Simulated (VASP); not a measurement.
# CaO: thermal expansion from first principles

Lime (CaO), cubic, space group Fm3̄m (No. 225), with a = 4.776 Å. Computed with PBEsol phonons from VASP in the quasi-harmonic approximation.

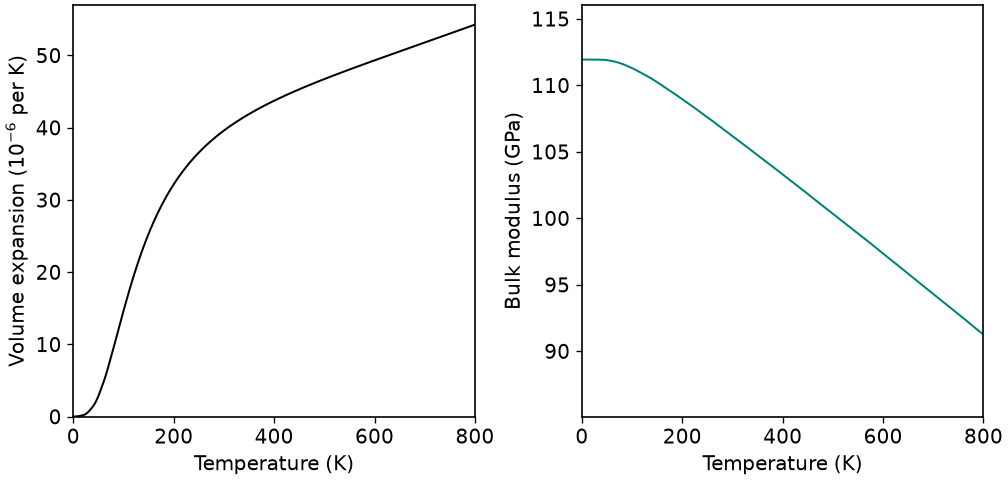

At 300 K the volume grows by 39.6 × 10⁻⁶ per kelvin, which is 13.2 × 10⁻⁶ for a length. The bulk modulus falls from 112 GPa near 0 K to 91 GPa at 800 K. These are quasi-harmonic values: phonons at several volumes, no other anharmonic effects.

Wall times in the study that this comes from, which may hold more runs than are used here (VASP, PBEsol, CaO, cutoff 520 eV), all on 12 MPI ranks of Intel Xeon Platinum 8259CL at 2.50GHz (Skylake/Cascade Lake), shared host:

| run | atoms | k-mesh | supercell | runs | wall time |
| --- | --- | --- | --- | --- | --- |
| cell relaxation | 2 | 12×12×12 | – | 8 | 6.4 to 21 s each |
| finite displacements | 54 in the unit cell | 2×2×2 | 3×3×3 | 6 | 23 to 28 min each |
